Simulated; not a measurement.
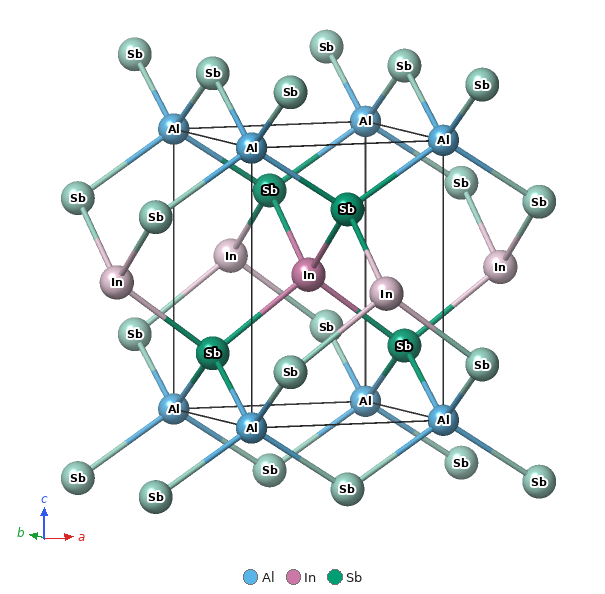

Shown here is a ball-and-stick view of the crystal, taken from a general direction. One simulation cell is framed, with atoms on its boundary repeated. Neighbours across the faces are drawn wherever a bond reaches them, in fainter colours.

The input file of the run:
```yaml
crystal:
  lattice:
    - [4.6777665214, 0.0, 0.0]
    - [0.0, 4.6777665214, 0.0]
    - [0.0, 0.0, 6.3580304313]
  atoms:
    - { symbol: Al, position: [0.0, 0.0, 0.0] }
    - { symbol: In, position: [0.5, 0.5, 0.5] }
    - { symbol: Sb, position: [0.0, 0.5, 0.2330317749] }
    - { symbol: Sb, position: [0.5, 0.0, 0.7669682251] }
basis:
  ecutwfc: 500
kpoints:
  mp_grid: { grid: [6, 6, 4] }
hamiltonian:
  xc: r2scan
scf:
  occupations: { method: gaussian, width: 0.05 }
output:
  forces: true
  stress: true
  eigenvalues: true
```
Run as:
```sh
dft run input.yaml --threads 2 --pin off --max-ram 5120MiB --backend cpu --events-out ev --progress --plain --runs-dir out
```

Level of theory and settings: DFT r2SCAN, scalar-relativistic, plane waves, PAW, wavefunction cutoff 500 eV, Brillouin-zone sampling on a 6×6×4 mesh, Gaussian smearing of 0.05 eV, no spin polarisation.

How large a gap does the method give, if there is one?

A semiconductor at this level, with a gap of 0.43 eV on the k-mesh (the true edges may lie between mesh points, so the gap can be somewhat smaller).

What is the pressure at this volume?

The computed pressure is -3.3 GPa (stretched: it would shrink).

The model was built from a structure listed in the Materials Project. The cell was then strained or its atoms displaced on purpose. It was the input of a calculation with the program.

The r2SCAN single point behind this (4 atoms in its input) took 13 s of wall time on 2 threads of Arm Neoverse V1, with a peak memory of 0.63 GiB. The host was shared, and the program was a development build.
